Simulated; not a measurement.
# AlN seen along its three axes

AlN, hexagonal, space group P6₃mc (No. 186); a = 3.107 Å and c = 4.979 Å. The picture shows the structure after relaxing cell and atoms with r²SCAN.

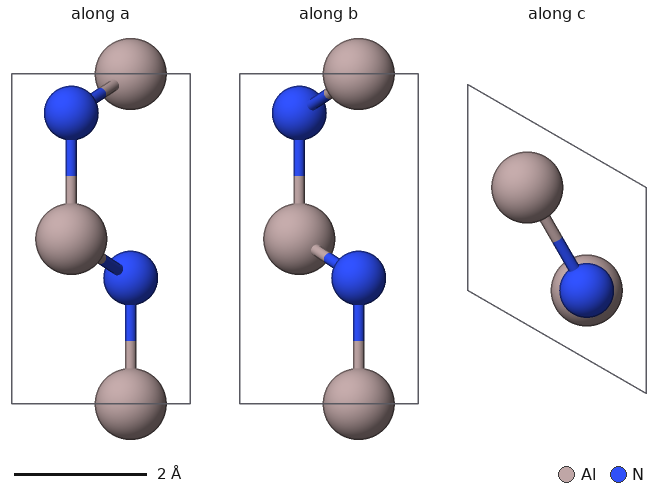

Down c the outline of the cell is a rhombus with angles of 60° and 120°, 3.11 Å on a side. The other two views show the cell's height c = 4.98 Å.

Atoms that lie behind one another merge in such a view: the 5 balls drawn show at 5 places down a, 5 places down b and 2 places down c.

Measured cost: 9.3 s on 2 threads of Arm Neoverse V2, shared host (cell relaxation, r2SCAN, AlN, 4 atoms, k-mesh 8×8×5, cutoff 500 eV).
